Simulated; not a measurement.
The calculation's input:

```
crystal:
  lattice:
    - [5.656889341, 0.0, 0.0]
    - [0.0, 5.656889341, 0.0]
    - [0.0, 0.0, 5.4569462033]
  atoms:
    - { symbol: Sn, position: [0.0, 0.0, 0.8006421198] }
    - { symbol: Pb, position: [0.0, 0.5, 0.2222962172] }
    - { symbol: Pb, position: [0.5, 0.0, 0.2222962172] }
    - { symbol: Pb, position: [0.5, 0.5, 0.7749277477] }
    - { symbol: O, position: [0.7547721871, 0.7547721871, 0.9949594245] }
    - { symbol: O, position: [0.2452278129, 0.2452278129, 0.9949594245] }
    - { symbol: O, position: [0.7547721871, 0.2452278129, 0.9949594245] }
    - { symbol: O, position: [0.2452278129, 0.7547721871, 0.9949594245] }
basis:
  ecutwfc: 420
kpoints:
  mp_grid: { grid: [6, 6, 6] }
hamiltonian:
  xc: pbe
scf:
  occupations: { method: fixed }
output:
  forces: true
  stress: true
  eigenvalues: true
  write_density: true
  write_potential: true
  elf: true
  volumetric_format: npy
relax:
  adjacent_minimum: "off"
  f_tol: 0.001
  max_steps: 60
  cell: { stress_tol: 0.01 }
```

Command:

```sh
dft run input.yaml --threads 1 --pin off --max-ram 2560MiB --backend cpu --events-out ev --progress --plain --runs-dir out
```

Below, planes, directions and counts refer to the conventional cell (a = 5.66 Å, b = 5.66 Å, c = 5.47 Å, α = 90.00°, β = 90.00°, γ = 90.00°).

The fields are those of the run's last geometry, not of the input's.

Space group P4mm; a structure generated by program, which may or may not match a known phase.

Method: DFT PBE, scalar-relativistic, plane waves, PAW.

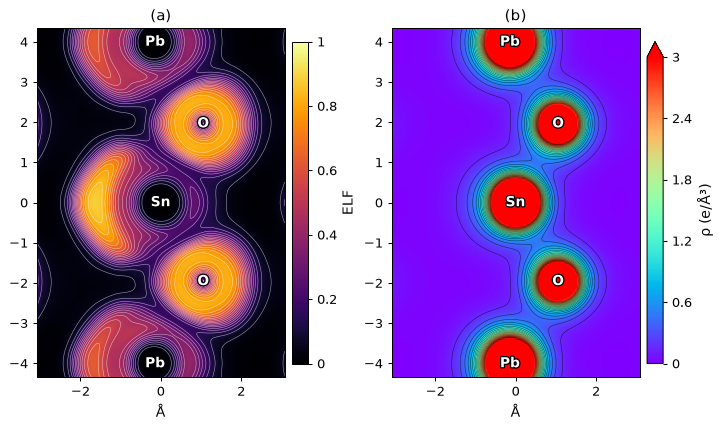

SnPb$_{3}$O$_{4}$. (a) electron localisation function; (b) valence pseudo-density on the (11̄0) plane of the conventional cell.

The density is the valence pseudo-density of a PAW calculation; it isn't the true density close to the nuclei.

### Read the bonding off the picture.

The section cuts through Sn, Pb and O sites.
Sn–O (2.23 Å): ρ at the midpoint is about 0.47 e/Å³; the ELF peaks at about 0.85 in the valence shell of O, 0.6 Å from its nucleus, and is about 0.20 at the midpoint: no localised pair shows between them.
Pb–O (2.37 Å): the density is about 0.42 e/Å³ at the midpoint; the ELF is about 0.20 at the midpoint (no shared electron pair shows on this line).
Between the atoms the lowest density in this plane is 0.009 e/Å³.

Timing: the PBE cell relaxation behind this (8 atoms in its input) took 4.6 min of wall time on one thread of Arm Neoverse V2, with a peak memory of 0.54 GiB. The host was shared with other jobs. The program was a development build.
